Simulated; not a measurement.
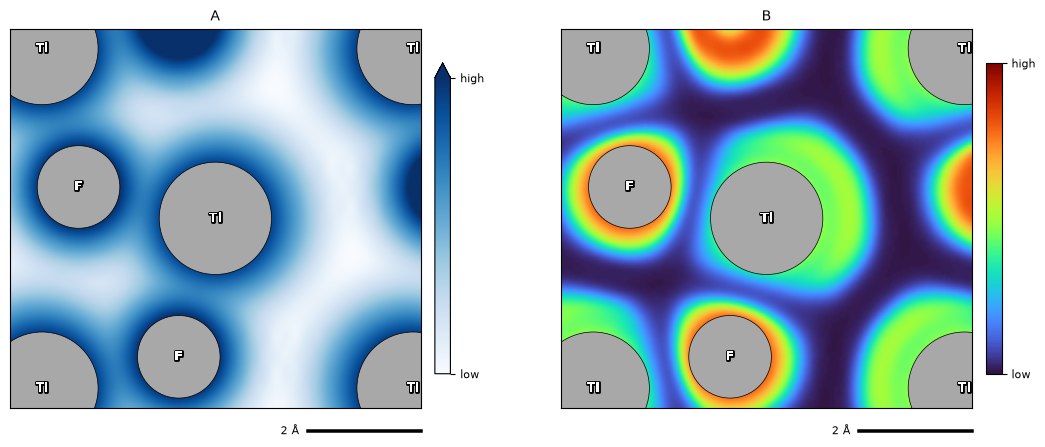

TlF: 2 fields on the (001) plane of the conventional cell, with unlabelled colour scales. Grey discs cover the atomic cores.

Space group Pbcm.

The calculation used an electronic-structure code, DFT PBE, scalar-relativistic, plane waves, PAW.

Question: Match the panels to the quantities (electron localisation function and valence pseudo-density).

Answer: Panel A: valence pseudo-density. Panel B: electron localisation function. From the grid: Tl–F (2.49 Å): the density is about 0.29 e/Å³ at the midpoint; the ELF is about 0.10 at the midpoint (no shared electron pair shows on this line). Tl–F (2.54 Å): ρ is about 0.26 e/Å³ halfway; the ELF is about 0.10 at the midpoint: no shared electron pair shows on this line.

Cost: the PBE cell relaxation behind this (8 atoms in its input) took 12 s on 4 threads of Arm Neoverse V1, with a peak memory of 0.7 GiB. The host was shared with other jobs. The program was a development build.
